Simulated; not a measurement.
System: In2Te5 (layers cut from the bulk crystal).

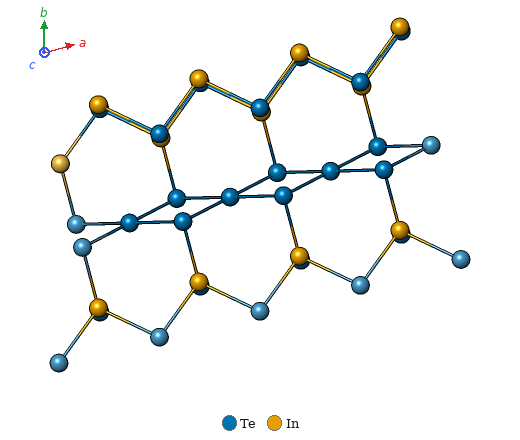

The structure (tellurium blue, indium orange). 3×1×1 cells are drawn. Some periodic images of atoms are drawn too.

The cell holds 7 atoms: 5 Te and 2 In. Its edges and angles: a = 4.229 Å, b = 8.282 Å, c = 31.500 Å, α = 90.0°, β = 90.0°, γ = 75.6°. It derives from In2Te5. Vacuum lies along c.

```xyz
7
Lattice="4.2285 -0.0116 0.0000 2.0885 8.0145 0.0000 0.0000 0.0000 31.5000" Properties=species:S:1:pos:R:3
Te    4.2527    3.5883   13.6697
Te    2.1407    7.9180   14.0291
In    4.2473    6.1440   14.6206
Te    2.1427    3.1091   15.7500
In    0.0393    0.0750   16.8781
Te    4.2340    6.3157   17.4697
Te    4.2607    2.6184   17.8303
```

The structure was relaxed with PBEsol-D3(BJ). At the settings of the band run the largest force is still 0.07 eV/Å. The runs that relaxed it are not among those shown. Spin-orbit coupling is left out unless a run names it.

Gaps computed with an electronic-structure code without a self-energy: PBEsol 1.07 eV and PBEsol+SOC 1.02 eV.

What gap should G0W0 on PBEsol give (4×2×1 mesh, 857 empty bands, screening to 50 eV, PAW set soft_1 files)?

About 1.87 eV: on its mesh the run moves the gap from 1.07 eV by +0.80 eV. Spin-orbit coupling is not in that value; its −0.05 eV at the PBEsol level would bring it to about 1.82 eV. Bands and cutoff are finite, so the gap is not at the basis limit. The miss can reach some tenths of an eV and take either sign; the mesh is an error of its own. The mesh in the plane is coarse for a sheet; gap and any exciton binding can still move on denser ones. The many-body steps are scalar-relativistic: spin-orbit coupling is not in them.

What the underlying runs cost (In2Te5, 7 atoms, cutoff 420 eV), all on 8 threads of Arm Neoverse V1, shared host:

| run | level | k-mesh | empty bands | screening cutoff | frequencies | wall time |
| --- | --- | --- | --- | --- | --- | --- |
| SCF and bands | PBEsol | 6×2×1 | – | – | – | 29 s |
| G0W0 | PBEsol | 4×2×1 | 857 | 50 eV | contour deformation | 14 min |
| SCF and bands | PBEsol, spin-orbit | 6×2×1 | – | – | – | 2 min |

[Paths, hosts, dates, memory and timing lines, banners, echoed tables and standing remarks are left out of the program output.]

[Logs are printed without paths, hosts, clocks, repeated set-up lines and the standing remarks that a program may print on its own settings, such as how far it seeks lower states.]

[Runs of the session that timed out or met a known fault of the program may be left out.]

[Cells called generated may have been cut or substituted from an entry of the Crystallography Open Database or the Materials Project.]

[Hosts, paths, dates, database ids (printed as entryN), source tags and the programs' standing remarks are cut or masked in the printed files.]
